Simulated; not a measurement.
**Angle-resolved view of the (001) face of In (6-atom slab)**

How far below the vacuum do the levels of the (001) face of In (6-atom slab) lie, and where along the normal do they sit? Spin–orbit coupling is left out of the bands unless a step names it.

Method: DFT, PBEsol, plane-wave PAW, default files, scalar-relativistic.

### 1. The structure

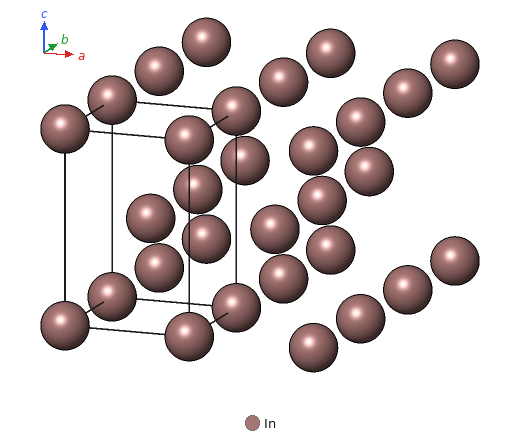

Start, viewed slightly off an axis; indium brown. 2×3×1 cells are drawn. This picture shows the conventional cell, with its axes. Some periodic images of atoms are drawn too.

Coordinates:

```cif
data_structure
_symmetry_space_group_name_H-M 'P 1'
_symmetry_Int_Tables_number 1
_cell_length_a 3.3769
_cell_length_b 3.3769
_cell_length_c 3.3769
_cell_angle_alpha 122.453
_cell_angle_beta 122.453
_cell_angle_gamma 85.801
_cell_volume 26.14
loop_
_atom_site_label
_atom_site_type_symbol
_atom_site_fract_x
_atom_site_fract_y
_atom_site_fract_z
_atom_site_occupancy
In1 In 0.00000 0.00000 0.00000 1
```

### 2. The crystal that the slab is cut from

The crystal itself, as given and without relaxation, is the reference for what the surface changes.

Contents of input.yaml:

```yaml
crystal:
  lattice:
    - [-1.62547, 1.62547, 2.4737]
    - [1.62547, -1.62547, 2.4737]
    - [1.62547, 1.62547, -2.4737]
  atoms:
    - { symbol: In, position: [0.0, 0.0, 0.0] }
kpoints:
  mp_grid: { grid: [10, 10, 10] }
scf:
  occupations: { method: fermi_dirac, width: 0.05 }
  n_extra_bands: 4
hamiltonian:
  xc: pbesol
  pseudopotentials: { kind: paw }
output:
  forces: true
  stress: true
```

Command:

```sh
dft run input.yaml --threads 4 --pin off --max-ram 10240MiB --backend cpu --events-out ev --progress --plain --runs-dir out
```

Numbers of over 12 decimals in the logs are rounded to 6 here.

Log:

```text
scf.n_extra_bands = 4 over 7 filled bands (N_el = 13.0): the run solves 11 bands
Engine: dft, x86_64-unknown-linux-gnu
Pseudopotentials: kind: paw
Pseudopotential: In, paw, valence charge 13, recommended cutoff 420 eV (normal), In.paw
Functional definition: PBEsol
  exchange = pbesol_x
  correlation = pbesol_c
Crystal: 1 atoms, lattice volume = 26.144 Å³
Basis set: ecut = 420 eV, 533 PW (Γ), exchange–correlation on 48×48×48 points (8 copies of the dense FFT grid, shifted against one another)
Bands: 11, of which v1, the nominal top of the filled ones, is band 7 counted from 1 (6 counted from 0)
Symmetry: 16 space group operations
Space group: I4/mmm (ITA 139), of the structure as read, at distance tolerance 3.0e-5 Å
k-points: 102 of 1000
Non-local potential: In, projectors of the file, l = 0: 2, l = 1: 2, l = 2: 2, l = 3: 2
PAW form: soft (Blöchl's): semilocal exchange-correlation on the pseudo side does not see the compensation charge
PAW frozen core: In, regenerated for the run's functional, and the local potential with it (the file was generated under x = pbe(κ = 0.804, μ = 0.219515), c = pbe(β = 0.066725))
PAW one-centre angular grid: In, 590 points (default); XC on 64 Gauss nodes
Initial density: superposition of atomic densities (neutral atoms: chi_scale 0, normalization atom), corrected by the library's trained network
Initial wavefunctions: pseudopotential atomic-orbital guess
Functional: x = pbesol(κ = 0.804, μ = 0.123457), c = pbesol(β = 0.046)
SCF iter   1: F=—  HF=-5525.414710 eV  |F-HF|=—  |Δ(HF+E_count)|=         —  Δρ=3.10e-3  dr2=2.43e-3  ethr=1.77e-3  ⟨swp⟩=5.3  Hψ=6702  notcnv=0
preconditioner: auto → none  [metal: Δε(μ)=0.063 eV  Ē_g=19.589 eV  σ=0.050 eV  W_gap=0.29  n_scr=8 (ndim 8)  ℏωp=26.2 eV  f_vac=0.000  D(μ)=0.41/eV (n_scr^D=0)  sad-step TF]
SCF iter   2: F=—  HF=-5525.413052 eV  |F-HF|=—  |Δ(HF+E_count)|=   1.66e-3  Δρ=1.24e-3  dr2=5.03e-4  ethr=1.87e-5  ⟨swp⟩=1.8  Hψ=2335  notcnv=0  defer=1
SCF iter   3: F=—  HF=-5525.412843 eV  |F-HF|=—  |Δ(HF+E_count)|=   2.09e-4  Δρ=3.51e-4  dr2=1.53e-5  ethr=3.87e-6  ⟨swp⟩=2.0  Hψ=1728  notcnv=0  defer=3
SCF iter   4: F=—  HF=-5525.412838 eV  |F-HF|=—  |Δ(HF+E_count)|=   4.81e-6  Δρ=6.94e-5  dr2=1.07e-6  ethr=1.18e-7  ⟨swp⟩=2.0  Hψ=1684  notcnv=0  defer=3
iter 5 did not close the SCF: its close was put off for the readings that it lacked (scf_convergence_deferred on its scf_iter line)
SCF iter   5: F=-5525.412837 eV  HF=-5525.412837 eV  |F-HF|=1.86e-9  |Δ(HF+E_count)|=   5.29e-7  Δρ=4.13e-6  dr2=4.54e-9  ethr=8.23e-9  ⟨swp⟩=2.0  Hψ=1703  notcnv=0  defer=3
SCF iter   6: F=-5525.412837 eV  HF=-5525.412837 eV  |F-HF|=8.64e-11  |Δ(HF+E_count)|=   1.97e-9  Δρ=1.29e-6  dr2=2.05e-10  ethr=3.49e-11  ⟨swp⟩=1.9  Hψ=3608  notcnv=0
SCF 1 converged in 6 iterations: F = -5525.412837 eV  dr2 = 2.05e-10
  greatest PAW one-centre occupation: 0.982 electrons in one spin orbital (limit 2), on the In atom at site 0 (counted from 0), in its partial waves of l = 2
SCF converged after 6 iterations
Free energy (F): -5525.412837 eV
Harris-Foulkes:  -5525.412837 eV  (|F-HF|=8.64e-11)
Internal energy: -5525.409493 eV  (E = F + TS)
E sigma→0 (E₀):  -5525.411165 eV
Entropy (-TS):   -0.003344 eV (-3.344 meV/atom)
Fermi energy:    10.059994 eV
--- Per-component energies (eV) ---
  E_band       = -24.718072
  E_kinetic    = 241.591652
  E_local      = -1075.685252  (includes V_loc(G=0)·N_el)
  E_nonlocal   = 367.364232
  E_hartree    = 420.491564
  E_xc         = -214.109950
  E_vxc        = -100.486810  (∫ρ·V_xc dr)
  E_paw        = -4081.330519  (= ΣΔE_a)
  E_vpaw       = -298.484731  (= ΣTr[D̂ρ^β])
  E_aug_tail   = 0.000025  (compensation charges beyond the density's cutoff)
  E_ewald      = -1183.967147
  E_core_change = 0.235902  (= ΣΔE_core)
  E_smearing   = -0.003344  (= −TS)
  E_closure    = -0.000000  (closes the sum)
  Σ components = -5525.412837   (vs F -5525.412837, Δ=0.00e0)
--- Forces (eV/Å), atoms counted from 1 ---
  atom   1  In    -0.00000000     0.00000000     0.00000000
  max |Σ_I F_I| component: 4.01e-32 eV/Å
--- Stress (GPa, compression-positive) ---
       -0.051475      -0.000000      -0.000000
       -0.000000      -0.051475       0.000000
       -0.000000       0.000000      -2.799121
  P = ⅓ Tr σ = -0.9674 GPa (-9.674 kbar)
```

The job ended after 1.5 s (4 threads of Intel Xeon Platinum 8488C (Sapphire Rapids), shared host; peak memory 0.37 GiB; 2.3 s of CPU time).

In the SCF lines HF is the Harris–Foulkes energy and dr2 the Hartree energy of the density residual, in eV; the loop may stop once dr2 is under the threshold and the program's other checks hold. Hψ counts applications of the Hamiltonian.

This step gave:

```
free energy             : -5525.4128 eV
energy at zero smearing : -5525.4112 eV
smearing term TS        : 0.003344 eV
Fermi energy            : 10.06 eV
symmetry operations     : 16
pressure                : -0.9674 GPa
```

The run ends at a pressure of -0.97 GPa.

### 3. Relaxation

System of this step: In. The cell holds 6 atoms: 6 In. Its edges and angles: a = 3.251 Å, b = 3.251 Å, c = 28.369 Å, α = 90.0°, β = 90.0°, γ = 90.0°. It derives from In. How the cell was made: stoichiometric; both faces alike. Regions: L1, 1 atom (1 In); L2, 1 atom (1 In); L3, 1 atom (1 In); mid, 1 atom (1 In); rest, 2 atoms (2 In). Vacuum lies along c.

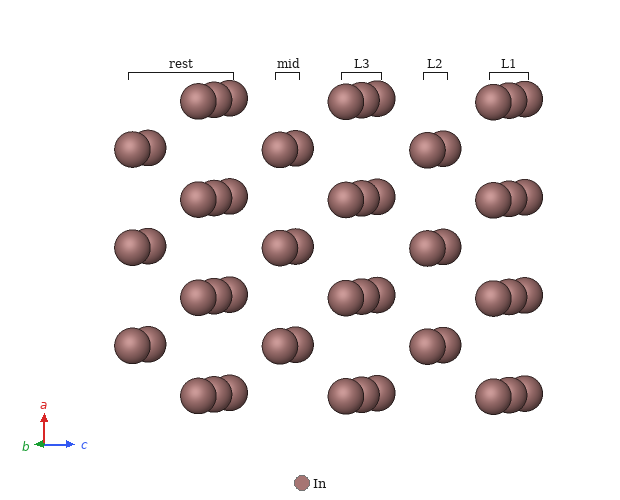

The cell of this step (indium brown). 3×2×1 cells are drawn. Some periodic images of atoms are drawn too.

Levels and vacuum steps follow bond lengths, so the atoms are relaxed first. 2 atoms are held to stand for the bulk.

Contents of input.yaml:

```yaml
crystal:
  lattice:
    - [3.25094, 0.0, 0.0]
    - [0.0, 3.25094, 0.0]
    - [0.0, 0.0, 28.3685]
  atoms:
    - { symbol: In, position: [1.0, 1.0, 0.717997074] }
    - { symbol: In, position: [0.5, 0.5, 0.630798245] }
    - { symbol: In, position: [1.0, 1.0, 0.543599415] }
    - { symbol: In, position: [0.5, 0.5, 0.456400585] }
    - { symbol: In, position: [1.0, 1.0, 0.369201755] }
    - { symbol: In, position: [0.5, 0.5, 0.282002926] }
kpoints:
  mp_grid: { grid: [10, 10, 1] }
scf:
  occupations: { method: fermi_dirac, width: 0.05 }
  n_extra_bands: 8
hamiltonian:
  xc: pbesol
  pseudopotentials: { kind: paw }
output:
  forces: true
  write_potential: true
  volumetric_format: []
relax:
  f_tol: 0.03
  max_steps: 45
  constraints: [{ sites: [2, 3] }]
```

Log:

```text
[...]
Crystal: 6 atoms, lattice volume = 299.816 Å³
Basis set: ecut = 420 eV, 5927 PW (Γ), exchange–correlation on 48×48×384 points (8 copies of the dense FFT grid, shifted against one another)
Bands: 47, of which v1, the nominal top of the filled ones, is band 39 counted from 1 (38 counted from 0)
Symmetry: 16 space group operations
[...]
k-points: 21 of 100
[...]
SCF iter   1: F=—  HF=-33151.827465 eV  |F-HF|=—  |Δ(HF+E_count)|=         —  Δρ=2.24e-3  dr2=5.67e-2  ethr=1.77e-3  ⟨swp⟩=7.1  Hψ=4020  notcnv=0  defer=3
[...]
SCF iter   6: F=-33151.811244 eV  HF=-33151.811244 eV  |F-HF|=2.00e-7  |Δ(HF+E_count)|=   1.14e-6  Δρ=8.35e-6  dr2=8.19e-7  ethr=1.26e-8  ⟨swp⟩=8.8  Hψ=8478  notcnv=0
SCF 1 converged in 6 iterations: F = -33151.811244 eV  dr2 = 8.19e-7
[...]
relax step   1: F+E_penalty+E_count = -33151.81124368 eV  Δ(F+E_penalty+E_count) = +0.000e0 eV  max|allowed force component| = 2.067e-1 eV/Å  Δτ_max = 0.0000 Å  (6 SCF iters, dr2 threshold 2.25e-5 eV, accepted)
[...]
iter 1 solved again at ethr=3.28e-5 eV; its pass at ethr=3.10e-3 eV (dr2=2.56e-2 eV) is discarded
[...]
SCF iter   6: F=-33151.873216 eV  HF=-33151.873217 eV  |F-HF|=8.87e-7  |Δ(HF+E_count)|=   5.65e-6  Δρ=1.08e-5  dr2=1.11e-6  ethr=3.42e-9  ⟨swp⟩=9.4  Hψ=8516  notcnv=0
SCF 2 converged in 6 iterations: F = -33151.873216 eV  dr2 = 1.11e-6
relax step   2: F+E_penalty+E_count = -33151.87321607 eV  Δ(F+E_penalty+E_count) = -6.197e-2 eV  max|allowed force component| = 1.248e-1 eV/Å  Δτ_max = 0.1946 Å  (6 SCF iters, dr2 threshold 2.67e-6 eV, accepted)
SCF iter   1: F=—  HF=-33151.875143 eV  |F-HF|=—  |Δ(HF+E_count)|=         —  Δρ=2.33e-3  dr2=1.24e-2  ethr=2.98e-4  ⟨swp⟩=7.9  Hψ=3603  notcnv=0  defer=18
[...]
SCF iter   6: F=-33151.873655 eV  HF=-33151.873656 eV  |F-HF|=3.94e-7  |Δ(HF+E_count)|=   4.59e-6  Δρ=7.12e-6  dr2=5.32e-7  ethr=1.25e-9  ⟨swp⟩=9.5  Hψ=8449  notcnv=0
SCF 3 converged in 6 iterations: F = -33151.873655 eV  dr2 = 5.32e-7
relax step   3: F+E_penalty+E_count = -33151.87365546 eV  Δ(F+E_penalty+E_count) = -4.394e-4 eV  max|allowed force component| = 1.567e-1 eV/Å  Δτ_max = 0.1923 Å  (6 SCF iters, dr2 threshold 9.73e-7 eV, accepted)
[...]
relax step   4: F+E_penalty+E_count = -33151.88539726 eV  Δ(F+E_penalty+E_count) = -1.174e-2 eV  max|allowed force component| = 2.393e-2 eV/Å  Δτ_max = 0.0767 Å  (5 SCF iters, dr2 threshold 8.94e-6 eV, accepted)
[...]
SCF iter   3: F=-33151.885403 eV  HF=-33151.885403 eV  |F-HF|=6.49e-8  |Δ(HF+E_count)|=   1.23e-6  Δρ=3.03e-6  dr2=7.53e-8  ethr=1.28e-10  ⟨swp⟩=8.4  Hψ=7569  notcnv=0
SCF 5 converged in 3 iterations: F = -33151.885403 eV  dr2 = 7.53e-8
relax step   5: F+E_penalty+E_count = -33151.88540283 eV  Δ(F+E_penalty+E_count) = -5.562e-6 eV  max|allowed force component| = 2.376e-2 eV/Å  Δτ_max = 0.0000 Å  (3 SCF iters, accepted)
NSCF: frozen V_eff on 21 k-points
the band table was solved once a step of the walk had ended and its energy, with any forces and stress, was formed, with the checks that follow a solve (4939 applications of the Hamiltonian). They found nothing against the state; the energy, forces and stress were not computed again (output.eigenvalues in the input reference)
WARN: The output density's exchange-correlation potential varies sharply where the density is thin. Do not read a vacuum level from v_tot or v_xc, or from such a field of the output density. On a cell that repeats whose density bears no net charge and no dipole along the vacuum's axis use v_es (v_loc + v_h of the components); under efield.dipole_correction with no amplitude use v_es + v_field, which holds any externa [...]
SCF converged after 3 iterations
Free energy (F): -33151.885403 eV
[...]
Internal energy: -33151.872440 eV  (E = F + TS)
E sigma→0 (E₀):  -33151.878921 eV
Entropy (-TS):   -0.012963 eV (-2.161 meV/atom)
Fermi energy:    3.413503 eV
[...]
--- Forces (eV/Å), atoms counted from 1 ---
  atom   1  In     0.00000000     0.00000000     0.02376233
  atom   2  In     0.00000000     0.00000000    -0.01239242
  atom   3  In     0.00000000     0.00000000    -0.11653029
  atom   4  In     0.00000000     0.00000000     0.11653029
  atom   5  In     0.00000000     0.00000000     0.01239242
  atom   6  In     0.00000000     0.00000000    -0.02376233
  max |Σ_I F_I| component: 0.00e0 eV/Å
--- Band table (eV; the first three rows and the last of 21) ---
  k-point 0: bands = [... 35 lower, -0.3294, 1.5362, 3.7197, 5.8522, 6.9984, 7.3207, 8.0091, 8.0091, ... 4 higher]
  k-point 1: bands = [... 35 lower, -0.1987, 1.7097, 3.8182, 5.8411, 6.4908, 6.9686, 7.0715, 7.5232, ... 4 higher]
  k-point 2: bands = [... 35 lower, 0.1738, 2.2102, 3.6079, 4.2924, 4.7434, 5.3833, 6.4098, 6.6209, ... 4 higher]
  k-point 20: bands = [... 35 lower, 1.8496, 1.8633, 1.8633, 2.2221, 2.2221, 2.9303, 2.9303, 4.0479, ... 4 higher]
--- Relaxed structure (5 steps of the walk, 5 accepted, 0 SCFs on fresh bases) ---
  F+E_penalty+E_count = -33151.88540283 eV   max|allowed force component| = 2.376e-2 eV/Å
  atoms:
    - { symbol: In, position: [1.0, 1.0, 0.707062] }
    - { symbol: In, position: [0.5, 0.5, 0.625499] }
    - { symbol: In, position: [1.0, 1.0, 0.543599415] }
    - { symbol: In, position: [0.5, 0.5, 0.456400585] }
    - { symbol: In, position: [1.0, 1.0, 0.374501] }
    - { symbol: In, position: [0.5, 0.5, 0.292938] }
```

The job ended after 12 s (4 threads; peak memory 0.87 GiB).

Step by step:

| step | energy less that of the first step (eV) | largest force component (eV/Å) |
| --- | --- | --- |
| 1 | 0.0000 | 0.2067 |
| 2 | -0.0620 | 0.1248 |
| 3 | -0.0624 | 0.1567 |
| 4 | -0.0742 | 0.0239 |
| 5 | -0.0742 | 0.0238 |

Forces are held to the 16 operations that the run works with; a distortion that breaks them can't arise in this run.

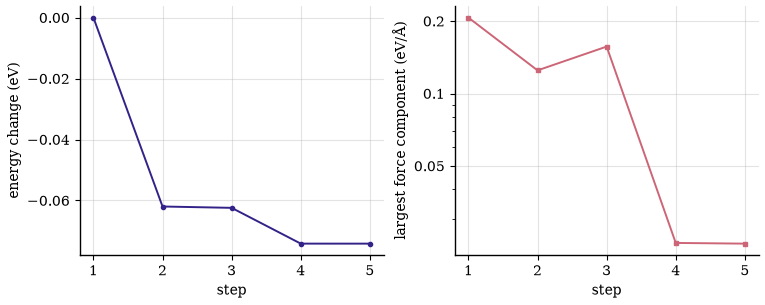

Energy and largest force along the relaxation.

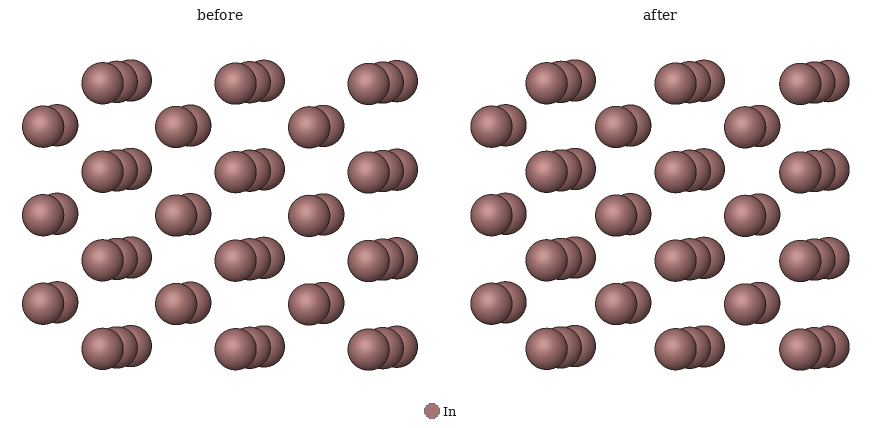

The structure before and after the relaxation, drawn at the same scale.

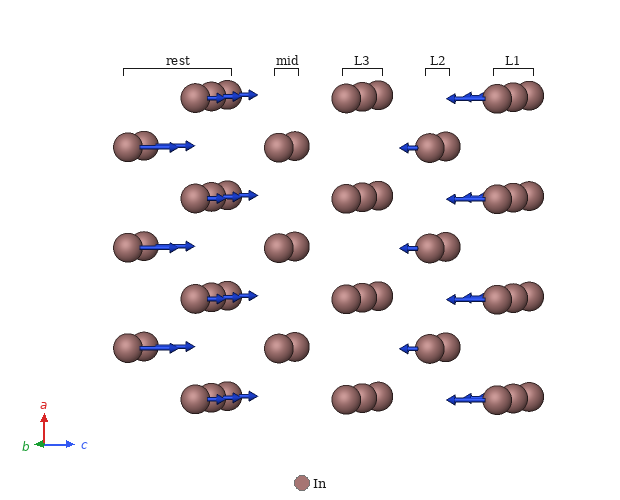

Displacements in the relaxation, exaggerated; the longest in the cell stands for 0.31 Å. 3×2×1 cells are drawn. Some periodic images of atoms are drawn too.

The atoms that moved most (Å):

| atom | dx | dy | dz | length |
| --- | --- | --- | --- | --- |
| In1 | 0.000 | 0.000 | -0.310 | 0.310 |
| In6 | 0.000 | 0.000 | 0.310 | 0.310 |
| In5 | 0.000 | 0.000 | 0.150 | 0.150 |
| In2 | 0.000 | 0.000 | -0.150 | 0.150 |

Numbers from this step:

| Quantity | Value |
| --- | --- |
| free energy | -33151.8854 eV |
| energy at zero smearing | -33151.8789 eV |
| smearing term TS | 0.01296 eV |
| Fermi energy | 3.414 eV |
| work function, upper face | 3.948 eV |
| work function, lower face | 3.948 eV |

The relaxation ends 12 meV an atom lower, with a largest force component of 0.024 eV/Å on the free atoms.

(Continued in part 2 of 2.)

[Logs are printed without paths, hosts, clocks, repeated set-up lines and the standing remarks that a program may print on its own settings, such as how far it seeks lower states.]

[Hosts, paths, dates, database ids (printed as entryN), source tags and the programs' standing remarks are cut or masked in the printed files.]

[Maps of the electrostatic potential energy from the program leave out the sawtooth potential of an applied field or a dipole correction, so their vacuum need not be flat; work functions include it.]
